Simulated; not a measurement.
**Geometry relaxation, with input and output: C₂Nb₂**

- system: C₂Nb₂
- method: RKS PBE-D4/def2-TZVP

The geometry: GFN2-xTB start. Figures and captions count atoms from 1; the log counts them from 0 in places.

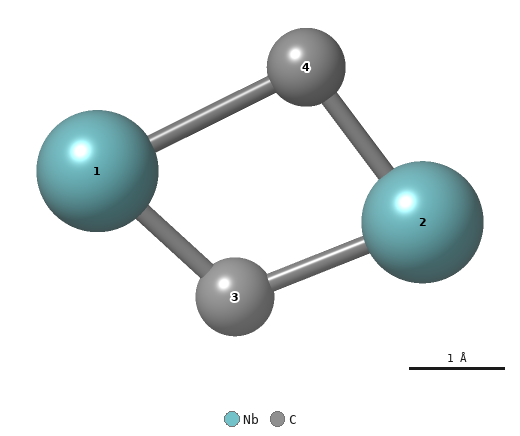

Fig. 1: The input geometry (ball-and-stick view, seen on its broad side; atoms are numbered from 1 in the order of the input). Sticks mark near contacts.

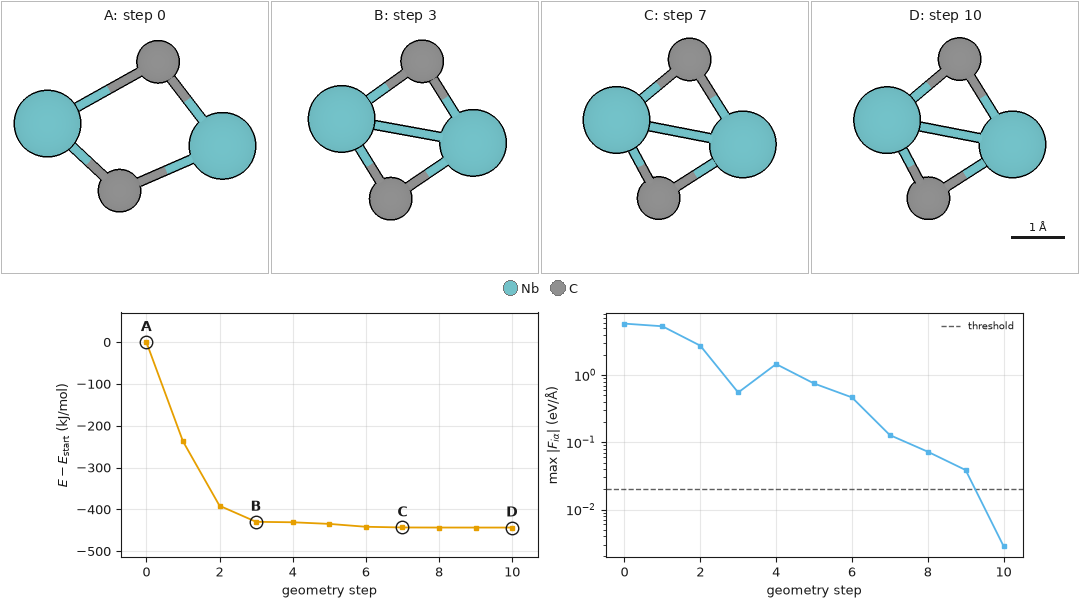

Fig. 2: Frames of the relaxation (ball-and-stick view, seen at a tilt) above the curves, on which the letters mark them (the first geometry is step 0 here and step 1 in the log).

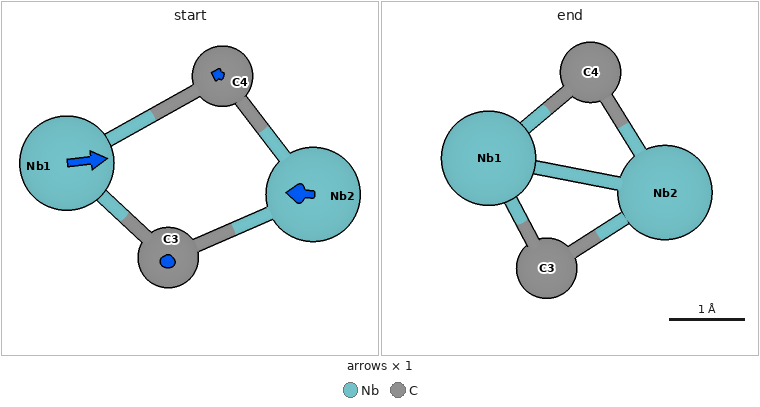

Fig. 3: Before (left) and after (right) the relaxation, at one scale (ball-and-stick view, seen at a tilt). The blue arrows give the displacements, at true length. Over 10 geometry steps the energy falls by 443.4 kJ/mol. The largest force component goes from 5.8 to 0.0029 eV/Å. Nb1 moves most after the best rigid fit: 0.57 Å. By element the largest moves are Nb 0.57 Å, C 0.25 Å. Among the contacts that change: Nb1–Nb2 3.482 → 2.520 Å, Nb1–C4 2.467 → 1.909 Å, Nb2–C3 2.149 → 1.909 Å, Nb2–C4 2.052 → 1.909 Å. Among the angles that change: Nb1–C3–Nb2 114.3° → 82.6°, C3–Nb1–C4 69.1° → 91.0°, Nb1–C4–Nb2 100.4° → 82.6°. (Atoms are counted from 1 in the order of the input.)

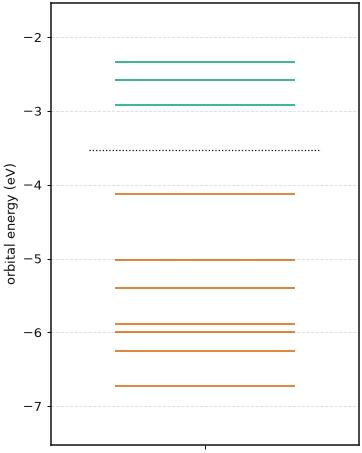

Fig. 4: Orbital energies near the frontier; the dotted line parts filled from empty levels, and levels within 0.02 eV of each other stand side by side. Highest filled −4.13 eV, lowest empty −2.92 eV, 1.21 eV apart.

The input and output of the run follow.

## The input
```yaml
crystal:
  periodic: [false, false, false]
  atoms:
    - {symbol: Nb, position_ang: [-0.035990, 1.548510, -0.894510]}
    - {symbol: Nb, position_ang: [0.008750, -1.360040, 1.019790]}
    - {symbol: C, position_ang: [-0.952400, 0.498930, 0.532710]}
    - {symbol: C, position_ang: [0.979630, -0.687410, -0.657980]}
basis:
  gaussian: {orbitals: def2-TZVP}
hamiltonian: {xc: pbe, dispersion: d4}
scf: {lower_state_search: "off"}
output: {orbitals: {seedname: orbitals}}
relax: {f_tol: 0.02, max_steps: 100}
```

Run as:
```bash
dft run in.yaml --threads 4 --pin off --events-out ev --progress --plain --max-ram 3916MiB
```

## Output
```
Functional definition: PBE
  name "PBE"
  cite "Perdew, Burke & Ernzerhof, Phys. Rev. Lett. 77, 3865 (1996) doi:10.1103/PhysRevLett.77.3865"
  parent pbe
  parameter kappa = 0.804
  parameter beta = 0.06672455060314922
  exchange = pbe_x(kappa = kappa, mu = beta*pi^2/3)
  correlation = pbe_c(beta = beta)
these checks for a lower state are left out or cut short: stability, starts, cluster_reference, orbital_swaps, neighbouring_geometries, increment
996 factors; their error is unknown
mean field evaluation 1: about -5114.5841 eV, gradient 1.4e2 eV
mean field evaluation 2: about -4563.8307 eV, gradient 3.4e2 eV
mean field evaluation 4: about -4911.6510 eV, gradient 2.8e2 eV
mean field evaluation 8: about -5164.0487 eV, gradient 2.0e1 eV
mean field evaluation 16: about -5165.5204 eV, gradient 1.9e-6 eV
mean field -5165.52035228 eV, -189.8293716309 hartree, gradient 1.9e-6 eV, S^2 0.000000; 0 other end points of the search recorded, 0 dependent functions left out
the calculation of the forces begins
reference -5165.52039351 eV, -189.8293731459 hartree; 19, 19 occupied and 123, 123 virtual orbitals, 996 factors
relax step   1: F+E_penalty+E_count = -5165.70489420 eV  Δ(F+E_penalty+E_count) = +0.000e0 eV  max|allowed force component| = 5.842e0 eV/Å  Δτ_max = 0.0000 Å  (68 SCF iters, accepted)
these checks for a lower state are left out or cut short: stability, starts, cluster_reference, orbital_swaps, neighbouring_geometries, increment
996 factors; their error is unknown
mean field -5167.99357618 eV, -189.9202609329 hartree, gradient 2.9e-6 eV, S^2 0.000000; 0 other end points of the search recorded, 0 dependent functions left out
the calculation of the forces begins
reference -5167.99361626 eV, -189.9202624058 hartree; 19, 19 occupied and 123, 123 virtual orbitals, 996 factors
relax step   2: F+E_penalty+E_count = -5168.16268107 eV  Δ(F+E_penalty+E_count) = -2.458e0 eV  max|allowed force component| = 5.336e0 eV/Å  Δτ_max = 0.1947 Å  (39 SCF iters, accepted)
these checks for a lower state are left out or cut short: stability, starts, cluster_reference, orbital_swaps, neighbouring_geometries, increment
996 factors; their error is unknown
mean field evaluation 32: about -5169.5885 eV, gradient 8.2e-6 eV
mean field -5169.58846156 eV, -189.9788718895 hartree, gradient 2.8e-6 eV, S^2 0.000000; 0 other end points of the search recorded, 0 dependent functions left out
the calculation of the forces begins
reference -5169.58850122 eV, -189.9788733468 hartree; 19, 19 occupied and 123, 123 virtual orbitals, 996 factors
relax step   3: F+E_penalty+E_count = -5169.76011074 eV  Δ(F+E_penalty+E_count) = -1.597e0 eV  max|allowed force component| = 2.744e0 eV/Å  Δτ_max = 0.1953 Å  (39 SCF iters, accepted)
these checks for a lower state are left out or cut short: stability, starts, cluster_reference, orbital_swaps, neighbouring_geometries, increment
996 factors; their error is unknown
mean field -5169.98612343 eV, -189.9934856935 hartree, gradient 2.7e-6 eV, S^2 0.000000; 0 other end points of the search recorded, 0 dependent functions left out
the calculation of the forces begins
reference -5169.98616317 eV, -189.9934871542 hartree; 19, 19 occupied and 123, 123 virtual orbitals, 996 factors
relax step   4: F+E_penalty+E_count = -5170.15809689 eV  Δ(F+E_penalty+E_count) = -3.980e-1 eV  max|allowed force component| = 5.514e-1 eV/Å  Δτ_max = 0.1038 Å  (31 SCF iters, accepted)
these checks for a lower state are left out or cut short: stability, starts, cluster_reference, orbital_swaps, neighbouring_geometries, increment
996 factors; their error is unknown
mean field -5169.99944740 eV, -189.9939753406 hartree, gradient 2.8e-6 eV, S^2 0.000000; 0 other end points of the search recorded, 0 dependent functions left out
the calculation of the forces begins
reference -5169.99948887 eV, -189.9939768644 hartree; 19, 19 occupied and 123, 123 virtual orbitals, 996 factors
relax step   5: F+E_penalty+E_count = -5170.16917428 eV  Δ(F+E_penalty+E_count) = -1.108e-2 eV  max|allowed force component| = 1.460e0 eV/Å  Δτ_max = 0.2000 Å  (35 SCF iters, accepted)
these checks for a lower state are left out or cut short: stability, starts, cluster_reference, orbital_swaps, neighbouring_geometries, increment
996 factors; their error is unknown
mean field -5170.03923253 eV, -189.9954374171 hartree, gradient 1.1e-6 eV, S^2 0.000000; 0 other end points of the search recorded, 0 dependent functions left out
the calculation of the forces begins
reference -5170.03927300 eV, -189.9954389043 hartree; 19, 19 occupied and 123, 123 virtual orbitals, 996 factors
relax step   6: F+E_penalty+E_count = -5170.20941268 eV  Δ(F+E_penalty+E_count) = -4.024e-2 eV  max|allowed force component| = 7.509e-1 eV/Å  Δτ_max = 0.1278 Å  (30 SCF iters, accepted)
these checks for a lower state are left out or cut short: stability, starts, cluster_reference, orbital_swaps, neighbouring_geometries, increment
996 factors; their error is unknown
mean field evaluation 64: about -5170.1109 eV, gradient 1.3e-1 eV
mean field -5170.11102014 eV, -189.9980755632 hartree, gradient 1.0e-6 eV, S^2 0.000000; 0 other end points of the search recorded, 0 dependent functions left out
the calculation of the forces begins
reference -5170.11106185 eV, -189.9980770957 hartree; 19, 19 occupied and 123, 123 virtual orbitals, 996 factors
relax step   7: F+E_penalty+E_count = -5170.28093981 eV  Δ(F+E_penalty+E_count) = -7.153e-2 eV  max|allowed force component| = 4.663e-1 eV/Å  Δτ_max = 0.1385 Å  (30 SCF iters, accepted)
these checks for a lower state are left out or cut short: stability, starts, cluster_reference, orbital_swaps, neighbouring_geometries, increment
996 factors; their error is unknown
mean field -5170.12778600 eV, -189.9986916969 hartree, gradient 1.4e-6 eV, S^2 0.000000; 0 other end points of the search recorded, 0 dependent functions left out
the calculation of the forces begins
reference -5170.12782733 eV, -189.9986932158 hartree; 19, 19 occupied and 123, 123 virtual orbitals, 996 factors
relax step   8: F+E_penalty+E_count = -5170.29795301 eV  Δ(F+E_penalty+E_count) = -1.701e-2 eV  max|allowed force component| = 1.282e-1 eV/Å  Δτ_max = 0.0380 Å  (23 SCF iters, accepted)
these checks for a lower state are left out or cut short: stability, starts, cluster_reference, orbital_swaps, neighbouring_geometries, increment
996 factors; their error is unknown
mean field -5170.12992966 eV, -189.9987704752 hartree, gradient 1.4e-6 eV, S^2 0.000000; 0 other end points of the search recorded, 0 dependent functions left out
the calculation of the forces begins
reference -5170.12997117 eV, -189.9987720005 hartree; 19, 19 occupied and 123, 123 virtual orbitals, 996 factors
relax step   9: F+E_penalty+E_count = -5170.29990661 eV  Δ(F+E_penalty+E_count) = -1.954e-3 eV  max|allowed force component| = 7.254e-2 eV/Å  Δτ_max = 0.0127 Å  (23 SCF iters, accepted)
these checks for a lower state are left out or cut short: stability, starts, cluster_reference, orbital_swaps, neighbouring_geometries, increment
996 factors; their error is unknown
mean field -5170.13032858 eV, -189.9987851351 hartree, gradient 1.1e-6 eV, S^2 0.000000; 0 other end points of the search recorded, 0 dependent functions left out
the calculation of the forces begins
reference -5170.13037011 eV, -189.9987866613 hartree; 19, 19 occupied and 123, 123 virtual orbitals, 996 factors
relax step  10: F+E_penalty+E_count = -5170.30024216 eV  Δ(F+E_penalty+E_count) = -3.355e-4 eV  max|allowed force component| = 3.864e-2 eV/Å  Δτ_max = 0.0042 Å  (26 SCF iters, accepted)
these checks for a lower state are left out or cut short: stability, starts, cluster_reference, orbital_swaps, neighbouring_geometries, increment
996 factors; their error is unknown
mean field evaluation 96: about -5170.1304 eV, gradient 1.1e-6 eV
mean field -5170.13038564 eV, -189.9987872322 hartree, gradient 1.1e-6 eV, S^2 0.000000; 0 other end points of the search recorded, 0 dependent functions left out
the calculation of the forces begins
reference -5170.13042718 eV, -189.9987887585 hartree; 19, 19 occupied and 123, 123 virtual orbitals, 996 factors
relax step  11: F+E_penalty+E_count = -5170.30029636 eV  Δ(F+E_penalty+E_count) = -5.420e-5 eV  max|allowed force component| = 2.853e-3 eV/Å  Δτ_max = 0.0012 Å  (27 SCF iters, accepted)
Total energy: -5170.30033789 eV, -190.0050328620 hartree
Atom 0 at     0.189414     1.117698    -0.594137 Å, force    -0.000887    -0.002853     0.000816 eV/Å
Atom 1 at     0.101248    -0.925067     0.878674 Å, force     0.000389     0.000442    -0.001993 eV/Å
Atom 2 at    -1.183854     0.447832     0.550371 Å, force     0.001640     0.000743    -0.000828 eV/Å
Atom 3 at     0.893182    -0.640473    -0.834899 Å, force    -0.001142     0.001668     0.002006 eV/Å
Dipole moment:     0.281180     0.186353     0.275260 e Å
Checks for a lower state left out: stability, starts, cluster_reference, orbital_swaps, neighbouring_geometries, increment
```

## Trajectory as extended XYZ (Å, eV, eV/Å), 11 frames, from step=1 to step=11
```
4
Properties=species:S:1:pos:R:3:forces:R:3 step=1 energy=-5165.70489
Nb   -0.0360    1.5485   -0.8945   -0.4262  -5.8421   3.7102
Nb    0.0088   -1.3600    1.0198    0.9211   5.0437  -5.1080
C    -0.9524    0.4989    0.5327    1.3441   0.5251  -1.0639
C     0.9796   -0.6874   -0.6580   -1.8390   0.2733   2.4617
4
Properties=species:S:1:pos:R:3:forces:R:3 step=2 energy=-5168.16268
Nb   -0.0137    1.3730   -0.8133    0.7413  -5.3361   2.3886
Nb    0.0199   -1.2261    0.9038    0.1932   3.8196  -3.1740
C    -0.9651    0.5089    0.5495   -0.4816   0.4004   0.5511
C     0.9588   -0.6558   -0.6400   -0.4529   1.1161   0.2343
4
Properties=species:S:1:pos:R:3:forces:R:3 step=3 energy=-5169.76011
Nb    0.0283    1.1939   -0.7477    1.4059  -2.7437   0.3360
Nb    0.0198   -1.1091    0.8163   -0.7506   1.5375  -0.2277
C    -1.0158    0.5277    0.5949   -1.1181  -0.2608   1.2787
C     0.9678   -0.6125   -0.6636    0.4628   1.4670  -1.3869
4
Properties=species:S:1:pos:R:3:forces:R:3 step=4 energy=-5170.15810
Nb    0.0622    1.0964   -0.7374    0.5474   0.0586  -0.4123
Nb   -0.0109   -1.0546    0.7926   -0.1928  -0.1888   0.5288
C    -1.0491    0.5281    0.6470   -0.5414  -0.1346   0.4349
C     0.9979   -0.5699   -0.7022    0.1868   0.2648  -0.5514
4
Properties=species:S:1:pos:R:3:forces:R:3 step=5 energy=-5170.16917
Nb    0.2301    1.1262   -0.6329   -1.1189  -0.4771   1.1370
Nb    0.0782   -0.9399    0.9226    0.2791   0.8551  -1.4602
C    -1.1830    0.4141    0.5612    0.5148   0.5496  -0.2663
C     0.8747   -0.6004   -0.8509    0.3251  -0.9276   0.5895
4
Properties=species:S:1:pos:R:3:forces:R:3 step=6 energy=-5170.20941
Nb    0.1221    1.1073   -0.6873    0.1243  -0.2130   0.3113
Nb    0.0289   -1.0038    0.8376    0.2073   0.2835  -0.0921
C    -1.1319    0.5009    0.6297    0.4193  -0.3220  -0.5290
C     0.9809   -0.6044   -0.7801   -0.7509   0.2515   0.3098
4
Properties=species:S:1:pos:R:3:forces:R:3 step=7 energy=-5170.28094
Nb    0.2051    1.1318   -0.5811   -0.1571  -0.4663   0.1039
Nb    0.1173   -0.9177    0.8965   -0.1410   0.2510  -0.3860
C    -1.1846    0.4297    0.5242   -0.0860   0.2208   0.3038
C     0.8623   -0.6438   -0.8396    0.3840  -0.0055  -0.0217
4
Properties=species:S:1:pos:R:3:forces:R:3 step=8 energy=-5170.29795
Nb    0.1830    1.1208   -0.6063    0.0095  -0.1098   0.0970
Nb    0.0942   -0.9371    0.8777    0.0164   0.1282  -0.0717
C    -1.1730    0.4502    0.5539   -0.0844   0.0267   0.0361
C     0.8958   -0.6339   -0.8253    0.0585  -0.0451  -0.0614
4
Properties=species:S:1:pos:R:3:forces:R:3 step=9 energy=-5170.29991
Nb    0.1896    1.1198   -0.5956   -0.0145  -0.0725   0.0356
Nb    0.1012   -0.9271    0.8803   -0.0082   0.0568  -0.0583
C    -1.1814    0.4465    0.5486   -0.0299   0.0297   0.0386
C     0.8906   -0.6392   -0.8332    0.0526  -0.0140  -0.0159
4
Properties=species:S:1:pos:R:3:forces:R:3 step=10 energy=-5170.30024
Nb    0.1895    1.1166   -0.5948   -0.0092   0.0386   0.0006
Nb    0.1004   -0.9249    0.8782    0.0135  -0.0201   0.0132
C    -1.1840    0.4481    0.5516    0.0056   0.0013  -0.0190
C     0.8942   -0.6398   -0.8350   -0.0098  -0.0198   0.0052
4
Properties=species:S:1:pos:R:3:forces:R:3 step=11 energy=-5170.30030
Nb    0.1894    1.1177   -0.5941   -0.0009  -0.0029   0.0008
Nb    0.1012   -0.9251    0.8787    0.0004   0.0004  -0.0020
C    -1.1839    0.4478    0.5504    0.0016   0.0007  -0.0008
C     0.8932   -0.6405   -0.8349   -0.0011   0.0017   0.0020
```

## Key numbers

- outcome: converged
- total energy: −5170.3003 eV
- mean-field energy: −5170.1304 eV
- dispersion energy: −0.1699 eV
- HOMO: −4.13 eV
- LUMO: −2.92 eV
- largest force (length of the vector) at the end: 0.003 eV/Å
- dipole moment: 2.09 D
- hardware: 4 threads of Arm Neoverse V1, 23 GiB of memory available, shared host
- wall time: 13 s (CPU time 47 s)
- peak memory: 0.18 GiB
